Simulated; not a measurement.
# Single-point calculation of SiSbH₄SeF

SiSbH₄SeF, computed with RKS B2GP-PLYP/STO-3G.

The geometry comes from this level: PBE0-D4/def2-TZVP.

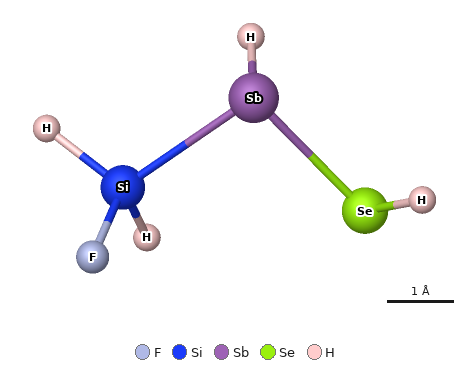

**Figure 1.** The input geometry (ball-and-stick view, seen at a tilt). Sticks mark near contacts.

### Input
```yaml
crystal:
  periodic: [false, false, false]
  atoms:
    - {symbol: F, position_ang: [-1.688574, 1.723326, -0.357231]}
    - {symbol: Si, position_ang: [-0.134321, 1.329320, -0.390147]}
    - {symbol: Sb, position_ang: [0.279637, -0.536697, 1.332525]}
    - {symbol: Se, position_ang: [-0.243017, -2.361160, -0.393033]}
    - {symbol: H, position_ang: [0.193554, 0.890376, -1.769724]}
    - {symbol: H, position_ang: [0.647669, 2.543736, -0.037789]}
    - {symbol: H, position_ang: [1.948441, -0.447318, 0.948153]}
    - {symbol: H, position_ang: [-0.911191, -3.198782, 0.611346]}
basis:
  gaussian: {orbitals: STO-3G, nuclear_model: gaussian}
hamiltonian: {xc: {name: B2GP-PLYP}}
```

Hardware: 4 threads of AMD EPYC, 15 GiB of memory available, shared host.

Launch command:
```bash
dft run in.yaml --threads 4 --pin off --events-out ev --progress --plain --max-ram 10444MiB
```

### Output
```
Functional definition: B2GP-PLYP
  name "B2GP-PLYP"
  cite "Karton, Tarnopolsky, Lamère, Schatz & Martin, J. Phys. Chem. A 112, 12868 (2008) doi:10.1021/jp801805p"
  cite "Becke, Phys. Rev. A 38, 3098 (1988) doi:10.1103/PhysRevA.38.3098"
  cite "Lee, Yang & Parr, Phys. Rev. B 37, 785 (1988) doi:10.1103/PhysRevB.37.785"
  parameter a = 0.65
  parameter c = 0.36
  exchange = (1 - a)*b88_x + a*exact_x
  correlation = (1 - c)*lyp_c + c*(mp2_os + mp2_ss)
679 factors; integrals over basis functions are off by at most 3.4e-5 eV
mean field evaluation 1: about -245276.0621 eV, gradient 2.0e1 eV
mean field evaluation 2: about -245276.0755 eV, gradient 2.0e1 eV
mean field evaluation 4: about -245278.0096 eV, gradient 8.4e-1 eV
mean field evaluation 8: about -245278.0145 eV, gradient 6.1e-3 eV
mean field -245278.01446894 eV, -9013.8007763239 hartree, gradient 1.3e-6 eV, S^2 0.000000; 0 other end points of the search recorded, 0 dependent functions left out
33 core orbitals not correlated: weight in the atoms' cores, before any rotation towards them, 1.000 or more for the frozen orbitals, at most 0.000 for the correlated occupied ones
reference -245278.01456555 eV, -9013.8007798746 hartree; 23, 23 occupied and 7, 7 virtual orbitals, 679 factors
second order -3.32524992 eV of doubles, -0.00000000 eV of singles
Total energy: -245279.21165553 eV, -9013.8447721196 hartree
```

### Results in brief

| quantity | value |
| --- | --- |
| outcome | converged |
| total energy | −245279.2117 eV |
| mean-field energy | −245278.0146 eV |
| SCF solution under orbital rotations | stable |
| peak memory | 0.2 GiB |

The run behind this (8 atoms in its input) needed 0.4 s of wall time on 4 threads of AMD EPYC 9R45. The machine was shared, so the time is rough. The program was a development build.
